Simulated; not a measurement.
# Relaxation around Sc on the Zn site in ZnS

Sc on the Zn site in ZnS, a crystal with space group F4̄3m: charge state −1, in a supercell of 54 atoms. The atoms were relaxed with PBE+U.

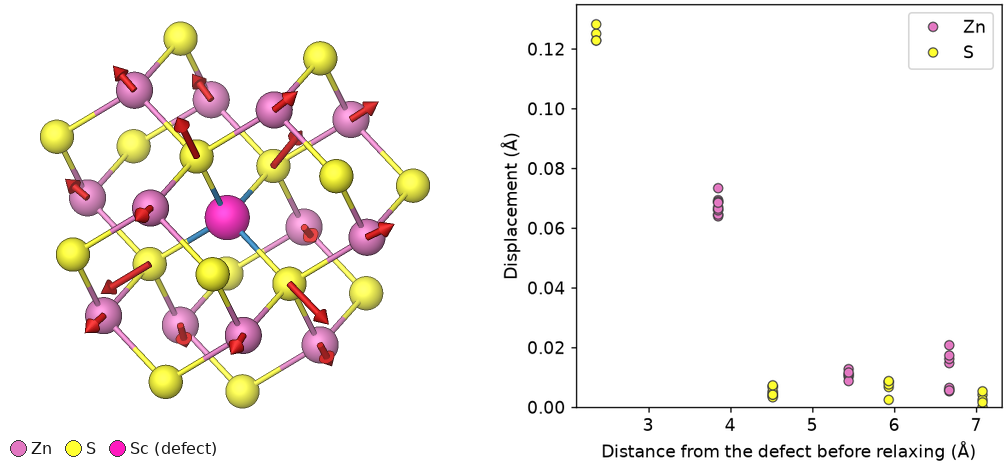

Left: the surroundings of the defect before relaxing, with arrows 12 times as long as the displacements. Right: how far each other atom moves.

The nearest neighbours of the Sc atom are four S. Their distance from it grows from 2.36 to 2.48 Å on average. The largest displacement of another atom is 0.13 Å; beyond 5.8 Å, half the shortest distance between a defect and its periodic image, no atom moves by more than 0.03 Å.

Cost of the run (relaxation of atoms, PBE+U, ScZn26S27, 54 atoms, charge -1, k-mesh 1×1×1, cutoff 420 eV): 39 s of wall time on 4 threads of Arm Neoverse V1, shared host.
